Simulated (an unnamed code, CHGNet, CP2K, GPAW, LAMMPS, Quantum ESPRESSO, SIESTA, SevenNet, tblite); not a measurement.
**Running amorphous polyacrylonitrile (as short chains C14N4H18) at 400 K (108 atoms) with CP2K**

How do the settings of CP2K change the result for amorphous polyacrylonitrile (as short chains C14N4H18) at 400 K (108 atoms)? A plane-wave run serves as the yardstick.

Program: CP2K 2026.2. Level of theory: the method is named at each step. Results are calculated unless marked as measured.

## (1) The starting structure

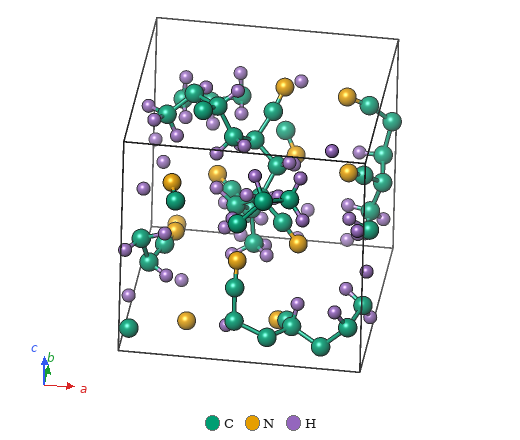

The cell as given, slightly off an axis (carbon teal, nitrogen orange, hydrogen purple). Bonds to atoms that aren't drawn are left out. Some periodic images of atoms are drawn too.

The cell holds 108 atoms: 42 C, 12 N and 54 H. Its edges and angles: a = 10.456 Å, b = 10.456 Å, c = 10.456 Å, α = 90.0°, β = 90.0°, γ = 90.0°. 3 polyacrylonitrile chains of 4 units with methyl end groups placed at random, at 1.06 g/cm³; overlaps pushed apart, then 20 ps at 800 K with MMFF94 bonds, angles, torsions, charges and radii (Halgren, J. Comput. Chem. 17, 490 (1996)) in harmonic and 12-6 forms. Snapshot after 30 ps at 400 K and fixed volume.

The yardstick, on the same geometry:

* method: Kohn-Sham DFT, PBE, SSSP efficiency 1.3.0 pseudopotentials, plane waves (Quantum ESPRESSO 7.5); sssp-pbe-1.3.0-efficiency, cutoffs 60/480 Ry, Γ point
* r.m.s. force component: 0.9543 eV/Å
* longest force: 4.298 eV/Å
* pressure: 2.823 GPa
* gap (highest filled to lowest empty level): 5.927 eV
* time: 1.9 min on 2 MPI ranks of Arm Neoverse V2, shared host
* CPU time: 3.9 min

## (2) PBE, DZVP-MOLOPT-SR, 600/50 Ry, OT DIIS

Method: Kohn-Sham DFT, PBE, GTH-PBE pseudopotentials, Gaussian and plane waves, DZVP-MOLOPT-SR-GTH, orbital transformation.

The input, input.inp:

```
&GLOBAL
  PROJECT cell
  RUN_TYPE ENERGY_FORCE
  PRINT_LEVEL LOW
&END GLOBAL
&FORCE_EVAL
  METHOD QS
  STRESS_TENSOR ANALYTICAL
  &DFT
    BASIS_SET_FILE_NAME BASIS_MOLOPT
    POTENTIAL_FILE_NAME GTH_POTENTIALS
    &MGRID
      CUTOFF 600
      REL_CUTOFF 50
      NGRIDS 5
    &END MGRID
    &QS
      EPS_DEFAULT 1.0E-12
    &END QS
    &SCF
      SCF_GUESS ATOMIC
      EPS_SCF 1.0E-06
      MAX_SCF 30
      &OT
        MINIMIZER DIIS
        PRECONDITIONER FULL_ALL
        ENERGY_GAP 0.001
      &END OT
      &OUTER_SCF
        EPS_SCF 1.0E-06
        MAX_SCF 8
      &END OUTER_SCF
      &PRINT
        &RESTART OFF
        &END RESTART
      &END PRINT
    &END SCF
    &XC
      &XC_FUNCTIONAL PBE
      &END XC_FUNCTIONAL
    &END XC
    &PRINT
      &MULLIKEN ON
      &END MULLIKEN
      &LOWDIN ON
      &END LOWDIN
      &HIRSHFELD ON
      &END HIRSHFELD
      &MO_CUBES
        NHOMO 1
        NLUMO 4
        WRITE_CUBE F
      &END MO_CUBES
    &END PRINT
  &END DFT
  &SUBSYS
    &CELL
      A 10.45608 0.00000 0.00000
      B 0.00000 10.45608 0.00000
      C 0.00000 0.00000 10.45608
    &END CELL
    &TOPOLOGY
      COORD_FILE_NAME structure.xyz
      COORD_FILE_FORMAT XYZ
    &END TOPOLOGY
    &KIND C
      BASIS_SET DZVP-MOLOPT-SR-GTH-q4
      POTENTIAL GTH-PBE-q4
    &END KIND
    &KIND N
      BASIS_SET DZVP-MOLOPT-SR-GTH-q5
      POTENTIAL GTH-PBE-q5
    &END KIND
    &KIND H
      BASIS_SET DZVP-MOLOPT-SR-GTH-q1
      POTENTIAL GTH-PBE-q1
    &END KIND
  &END SUBSYS
  &PRINT
    &FORCES ON
    &END FORCES
    &STRESS_TENSOR ON
    &END STRESS_TENSOR
  &END PRINT
&END FORCE_EVAL
```

The input, structure.xyz:

```xyz
108

C 1.17369 5.39105 8.75007
C 2.27733 5.79988 9.66612
C 3.42928 4.81387 9.74130
C 2.95667 3.56145 10.21590
N 2.60335 2.55484 0.24425
C 4.18609 4.50814 8.45667
C 4.96800 5.64189 7.71010
C 5.61136 6.59841 8.63766
N 5.98600 7.37771 9.42982
C 6.03326 5.10508 6.84622
C 5.44636 4.24266 5.72826
C 6.47890 3.84846 4.80823
N 7.21386 3.55141 3.98262
C 4.31052 4.90233 4.82172
C 4.83866 6.10060 3.98816
C 3.83498 7.16858 4.18986
N 3.09730 8.04616 4.36876
C 5.02906 5.72585 2.50089
H 0.74928 4.40306 9.01764
H 0.28618 6.07258 8.67541
H 1.62948 5.34808 7.75392
H 2.65281 6.82907 9.39102
H 1.92977 5.87433 0.23798
H 4.22530 5.24278 10.33155
H 3.49735 4.25604 7.70143
H 4.76724 3.58644 8.62135
H 4.27591 6.18833 7.08995
H 6.65488 5.91992 6.49113
H 6.62999 4.41937 7.46439
H 4.93412 3.45354 6.25315
H 3.43189 5.11825 5.47208
H 3.93577 4.23053 4.06051
H 5.75095 6.38772 4.43787
H 4.14395 5.34055 2.08829
H 5.69679 4.89982 2.45310
H 5.40161 6.62257 1.89924
C 10.30405 3.28666 5.15788
C 0.58993 2.25349 4.33927
C 0.88626 2.75497 2.88828
C 1.37445 4.09795 3.04105
N 1.68667 5.21947 3.05161
C 10.20785 2.48802 1.84529
C 9.76159 0.97660 1.58713
C 0.41092 0.16050 1.07290
N 1.16909 9.89020 0.57226
C 8.62648 0.88197 0.56515
C 7.28046 1.42903 1.11807
C 6.91513 2.70771 0.62747
N 6.41334 3.59710 0.07853
C 6.37110 0.27207 1.16554
C 4.90516 0.51130 1.68604
C 4.83353 0.99594 3.06342
N 4.84388 1.54604 4.09669
C 4.23178 9.62744 1.60083
H 9.72551 3.95459 4.50197
H 0.43131 3.86666 5.85175
[... 48 atom lines left out ...]
H 0.83450 7.32532 5.18046
H 9.71035 6.60835 2.95928
H 8.79043 7.83903 3.53876
H 10.29453 8.14623 2.81122
```

On the command line:

```sh
> OMP_NUM_THREADS=1 mpirun -np 4 cp2k.psmp -i input.inp > output.txt
```

Numbers of over 12 decimals in the logs are rounded to 6 here.

The log of the run:

```text
CP2K| version string:                                       CP2K version 2026.2
 CP2K| Input file name                                                 input.inp
 GLOBAL| Basis set file name                                        BASIS_MOLOPT
 GLOBAL| Potential file name                                      GTH_POTENTIALS
 GLOBAL| Run type                                                   ENERGY_FORCE
 GLOBAL| Total number of message passing processes                             4
 GLOBAL| Number of threads for this process                                    1
 TOTAL NUMBERS AND MAXIMUM NUMBERS
  Total number of            - Atomic kinds:                                   3
                             - Atoms:                                        108
                             - Shell sets:                                   108
                             - Shells:                                       432
                             - Primitive Cartesian functions:                540
                             - Cartesian basis functions:                   1026
                             - Spherical basis functions:                    972
  Maximum angular momentum of- Orbital basis functions:                        2
                             - Local part of the GTH pseudopotential:          2
                             - Non-local part of the GTH pseudopotential:      0
 SCF PARAMETERS         Density guess:                                    ATOMIC
                        max_scf:                                              30
                        eps_scf:                                        1.00E-06
                        Outer loop SCF in use
                        eps_scf                                         1.00E-06
                        max_scf                                                8
 Extrapolation method: initial_guess
 Number of electrons:                                                        282
[... lines left out ...]
  Step     Update method    Convergence         Total energy    Change
[... lines left out ...]
  Total energy:                                              -389.921564
[... lines left out ...]
  Precond_solver : DEFAULT
  stepsize       :    0.15000000                  energy_gap     :    0.00100000
  eps_taylor     :   0.10000E-15                  max_taylor     :             4
  ----------------------------------- OT ---------------------------------------
  Step     Update method    Convergence         Total energy    Change
[...]
5 OT DIIS     0.15E+00      -     0.00000148      -389.9216466973 -1.86E-08
     6 OT DIIS     0.15E+00      -     0.00000028      -389.9216467054 -8.14E-09
  *** SCF run converged in     6 steps ***
  Electronic density on regular grids:       -281.9999999992        0.0000000008
  Core density on regular grids:              281.9999999998       -0.0000000002
  Total charge density on r-space grids:        0.0000000006
  Total charge density g-space grids:           0.0000000006
  Overlap energy of the core charge distribution:               0.000100448
  Self energy of the core charge distribution:               -934.443353
  Core Hamiltonian energy:                                    289.325839
  Hartree energy:                                             377.810169
  Exchange-correlation energy:                               -122.614403
  Total energy:                                              -389.921647
  outer SCF iter =    2 RMS gradient =   0.28E-06 energy =       -389.9216467054
  outer SCF loop converged in   2 iterations or   36 steps
 !-----------------------------------------------------------------------------!
                     Mulliken Population Analysis
 #  Atom  Element  Kind  Atomic population                           Net charge
       1     C        1          4.253125                             -0.253125
       2     C        1          4.130738                             -0.130738
       3     C        1          4.110394                             -0.110394
[...]
# Total charge                            282.000000                  0.000000
 !-----------------------------------------------------------------------------!
 !-----------------------------------------------------------------------------!
                           Hirshfeld Charges
  #Atom  Element  Kind  Ref Charge     Population                    Net charge
      1       C      1       4.000          5.258                        -1.258
      2       C      1       4.000          4.790                        -0.790
      3       C      1       4.000          4.286                        -0.286
[...]
107       H      3       1.000          0.558                         0.442
    108       H      3       1.000          0.549                         0.451
  Total Charge                                                            0.001
 !-----------------------------------------------------------------------------!
 LOWDIN POPULATION ANALYSIS
 #  Atom  Element  Kind  Atomic population                           Net charge
[...]
107     H        3          0.931251                              0.068749
     108     H        3          0.924083                              0.075917
 # Total charge                            282.000000                  0.000000
  Eigenvalues of the occupied subspace spin            1
      -0.67368292     -0.66835658     -0.66665056     -0.66360495
      -0.66249707     -0.66017785     -0.65847235     -0.65771375
      -0.65655457     -0.65365943     -0.65203914     -0.65114391
[...]
-0.10174478     -0.09980896     -0.09703947     -0.09568280
      -0.09468181
 Fermi Energy [eV] :   -2.576423
  Using OT eigensolver for additional unoccupied orbitals spin            1
  Lowest Eigenvalues of the unoccupied subspace spin            1
 OT| Eigensolver reached convergence in 275 iterations
       0.13112032      0.13540458      0.13691926      0.14148825
 HOMO - LUMO gap [eV] :    6.144388
 ENERGY| Total FORCE_EVAL ( QS ) energy [hartree]           -389.921647
 FORCES| Atomic forces [hartree/bohr]
 FORCES|   Atom     x               y               z               |f|
 FORCES|      1 -2.09004552E-02 -2.11248896E-03 -1.46416283E-02   2.56060328E-02
 FORCES|      2  1.55268413E-03  3.31996520E-02  1.11106411E-02   3.50438877E-02
 FORCES|      3  1.35217941E-02  1.60876855E-02 -2.67538536E-02   3.40208939E-02
[...]
FORCES|    107 -4.35156017E-02  2.17087589E-02  1.86484922E-03   4.86657525E-02
 FORCES|    108  3.01122771E-02  3.55452090E-02 -1.95339368E-02   5.05152037E-02
 FORCES| Sum    -4.23456518E-06 -2.56932421E-04  1.65720334E-04
 FORCES| Total atomic force                                       3.05770223E-04
 STRESS| Analytical stress tensor [bar]
 STRESS|                        x                   y                   z
 STRESS|      x        4.50416125954E+04   1.00010642739E+03  -2.55426117489E+02
 STRESS|      y        1.00010642739E+03   3.20815488932E+04   5.11064466224E+03
 STRESS|      z       -2.55426117489E+02   5.11064466224E+03   2.34551210411E+04
 STRESS| 1/3 Trace                                             3.35260941766E+04
```

Banners, paths, timers and routine set-up lines are dropped from the logs unmarked, and long logs keep their key lines alone; longer cuts are marked.

Against the reference:

| Property | Result |
| --- | --- |
| r.m.s. force component | 0.9944 eV/Å |
| r.m.s. difference of force components | 137.7 meV/Å |
| longest difference of force vectors | 546.2 meV/Å |
| force difference over r.m.s. force | 14.43 % |
| slope of forces against the reference's | 1.032 |
| correlation of force components | 0.9909 |
| gap (highest filled to lowest empty level) | 6.144 eV |
| gap difference | 0.2172 eV |
| pressure | 3.353 GPa |
| pressure difference | 0.5296 GPa |

Length of the force difference by element (eV/Å):

```csv
element,atoms,mean,most
C,42,0.21,0.55
H,54,0.041,0.11
N,12,0.48,0.53
```

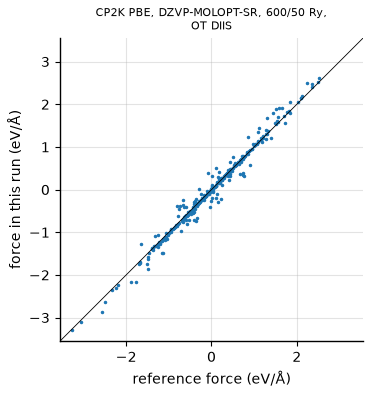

Force components against those of the reference; the line marks equality.

The surroundings of H71, picked at random, nearest first, numbered as they follow in the input and with coordinates relative to it.

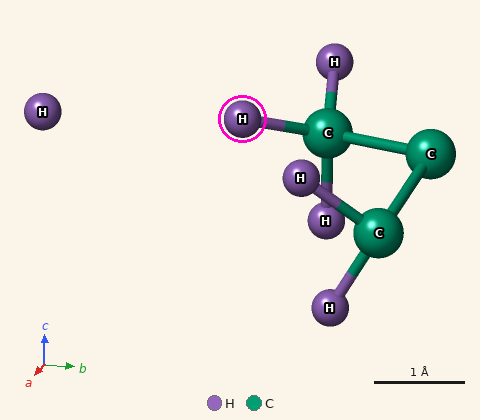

The atoms of the table, within 2.6 Å (arrows a, b, c point along x, y, z); some may hide others; the central atom is ringed.

```csv
atom,x,y,z,distance (Å),bonds,Mulliken charge (e),Fx,Fy,Fz (eV/Å)
H71,0.00,0.00,0.00,0.00,1,0.08,-0.61,0.55,-0.32
C54,-0.71,0.82,-0.29,1.12,4,-0.23,-1.11,-1.35,-1.49
H70,-1.67,0.66,0.24,1.81,1,0.09,0.71,0.43,-0.16
H72,-0.96,0.78,-1.39,1.86,1,0.10,0.17,-0.81,0.90
H68,1.86,1.11,-0.04,2.17,1,0.11,-0.09,1.12,-0.50
C51,-0.04,2.16,-0.21,2.17,4,-0.10,1.16,-0.30,0.56
H36,0.46,-2.19,0.01,2.23,1,0.10,-0.33,-1.24,0.58
C50,1.43,1.92,-0.73,2.50,4,-0.12,-1.69,-1.58,1.73
H67,1.41,1.39,-1.66,2.58,1,0.08,-0.50,-0.16,-0.91
```

Forces lie 14 % from the reference's.

## (3) SCC-DFTB, OT DIIS

Method: SCC-DFTB tight binding (the program's own parameter set), orbital transformation.

The input, input.inp:

```
&GLOBAL
  PROJECT cell
  RUN_TYPE ENERGY_FORCE
  PRINT_LEVEL LOW
&END GLOBAL
&FORCE_EVAL
  METHOD QS
  STRESS_TENSOR ANALYTICAL
  &DFT
    &QS
      METHOD DFTB
      &DFTB
        SELF_CONSISTENT T
        DO_EWALD T
        DISPERSION F
        &PARAMETER
          PARAM_FILE_PATH DFTB/scc
          PARAM_FILE_NAME scc_parameter
        &END PARAMETER
      &END DFTB
    &END QS
    &SCF
      SCF_GUESS ATOMIC
      EPS_SCF 1.0E-06
      MAX_SCF 30
      &OT
        MINIMIZER DIIS
        PRECONDITIONER FULL_SINGLE_INVERSE
      &END OT
      &OUTER_SCF
        EPS_SCF 1.0E-06
        MAX_SCF 8
      &END OUTER_SCF
      &PRINT
        &RESTART OFF
        &END RESTART
      &END PRINT
    &END SCF
    &POISSON
      &EWALD
        EWALD_TYPE SPME
        ALPHA 0.35
        GMAX 15 15 15
      &END EWALD
    &END POISSON
    &PRINT
      &MULLIKEN ON
      &END MULLIKEN
      &MO_CUBES
        NHOMO 1
        NLUMO 4
        WRITE_CUBE F
      &END MO_CUBES
    &END PRINT
  &END DFT
  &SUBSYS
    &CELL
      A 10.45608 0.00000 0.00000
      B 0.00000 10.45608 0.00000
      C 0.00000 0.00000 10.45608
    &END CELL
    &COORD
      SCALED
      C 0.11225 0.51559 0.83684
      C 0.21780 0.55469 0.92445
      C 0.32797 0.46039 0.93164
      C 0.28277 0.34061 0.97703
      N 0.24898 0.24434 0.02336
      C 0.40035 0.43115 0.80878
      C 0.47513 0.53958 0.73738
      C 0.53666 0.63106 0.82609
      N 0.57249 0.70559 0.90185
      C 0.57701 0.48824 0.65476
      C 0.52088 0.40576 0.54784
      C 0.61963 0.36806 0.45985
      N 0.68992 0.33965 0.38089
      C 0.41225 0.46885 0.46114
      C 0.46276 0.58345 0.38142
      C 0.36677 0.68559 0.40071
      N 0.29622 0.76952 0.41782
      C 0.48097 0.54761 0.23918
      H 0.07166 0.42110 0.86243
      H 0.02737 0.58077 0.82970
[... 84 atom lines left out ...]
      H 0.07981 0.70058 0.49545
      H 0.92868 0.63201 0.28302
      H 0.84070 0.74971 0.33844
      H 0.98455 0.77909 0.26886
    &END COORD
  &END SUBSYS
  &PRINT
    &FORCES ON
    &END FORCES
    &STRESS_TENSOR ON
    &END STRESS_TENSOR
  &END PRINT
&END FORCE_EVAL
```

On the command line:

```sh
> OMP_NUM_THREADS=1 cp2k.psmp -i input.inp > output.txt
```

The log of the run:

```text
CP2K| version string:                                       CP2K version 2026.2
 CP2K| Input file name                                                 input.inp
 GLOBAL| Basis set file name                                           BASIS_SET
 GLOBAL| Potential file name                                           POTENTIAL
 GLOBAL| Run type                                                   ENERGY_FORCE
 GLOBAL| Total number of message passing processes                             1
 GLOBAL| Number of threads for this process                                    1
              #####   #####        # ######  ####### ####### ######
             #     # #     #      #  #     # #          #    #     #
             #     # #           #   #     # #          #    #     #
[... lines left out ...]
 Number of electrons:                                                        282
[... lines left out ...]
  Step     Update method    Convergence         Total energy    Change
[... lines left out ...]
  Total energy:                                              -120.841722
[... lines left out ...]
  Step     Update method    Convergence         Total energy    Change
[... lines left out ...]
  *** SCF run converged in     8 steps ***
[... lines left out ...]
  Total energy:                                              -120.845604
  outer SCF iter =    2 RMS gradient =   0.58E-06 energy =       -120.8456044022
  outer SCF loop converged in   2 iterations or   38 steps
 MULLIKEN POPULATION ANALYSIS
  # Atom   Element   Kind        Atomic population                    Net charge
       1                1                 4.176373                     -0.176373
       2                1                 4.088233                     -0.088233
       3                1                 3.974452                      0.025548
[...]
107                3                 0.925706                      0.074294
     108                3                 0.912519                      0.087481
 # Total charge                         282.000000                     -0.000000
 *** implemented for TB methods.                                      ***
 ENERGY| Total FORCE_EVAL ( QS ) energy [hartree]           -120.845604
 FORCES| Atomic forces [hartree/bohr]
 FORCES|   Atom     x               y               z               |f|
 FORCES|      1 -1.42890844E-02 -4.09291639E-03 -1.26047346E-02   1.94886950E-02
 FORCES|      2  3.62749793E-03  2.30021495E-02  5.39595504E-03   2.39034297E-02
 FORCES|      3  1.81704799E-02  3.24835264E-02 -4.19554060E-02   5.60856659E-02
[...]
FORCES|    107 -4.12514083E-02  2.19001603E-02 -5.21791405E-04   4.67072583E-02
 FORCES|    108  2.76042665E-02  3.58660711E-02 -1.78115428E-02   4.86376566E-02
 FORCES| Sum     1.13450915E-15 -6.93889390E-18  2.01227923E-16
 FORCES| Total atomic force                                       1.15223776E-15
 STRESS| Analytical stress tensor [bar]
 STRESS|                        x                   y                   z
 STRESS|      x        1.56846431542E+04  -3.61843322907E+02   3.88714592934E+03
 STRESS|      y       -3.61843322907E+02   3.86495057788E+03  -7.45043662343E+02
 STRESS|      z        3.88714592934E+03  -7.45043662343E+02  -3.10309106109E+03
 STRESS| 1/3 Trace                                             5.48216755700E+03
```

Numbers from this run, and their distance from the reference:

| Item | Value |
| --- | --- |
| r.m.s. force component | 1.204 eV/Å |
| r.m.s. difference of force components | 672 meV/Å |
| longest difference of force vectors | 3306 meV/Å |
| force difference over r.m.s. force | 70.42 % |
| slope of forces against the reference's | 1.047 |
| correlation of force components | 0.8305 |
| pressure | 0.5482 GPa |
| pressure difference | -2.275 GPa |

Against the first run (14 %), the force difference from the reference is 70 %; the model has changed, so this is no error of the program alone.

(Part 1 of 4 ends here.)

[Also dropped from logs without a mark: logging warnings of Python, and SIESTA's first energy breakdown and zero terms.]

[Logs are printed without paths, hosts, clocks, repeated set-up lines and the standing remarks that a program may print on its own settings, such as how far it seeks lower states.]

[Hosts, paths, dates, database ids (printed as entryN), source tags and the programs' standing remarks are cut or masked in the printed files.]

[The MMFF94 radii named for the starting cell were scaled by 0.96; in molecules described by MMFF94, hydrogen bound to N, O or S took a small fixed 12-6 site in their place.]
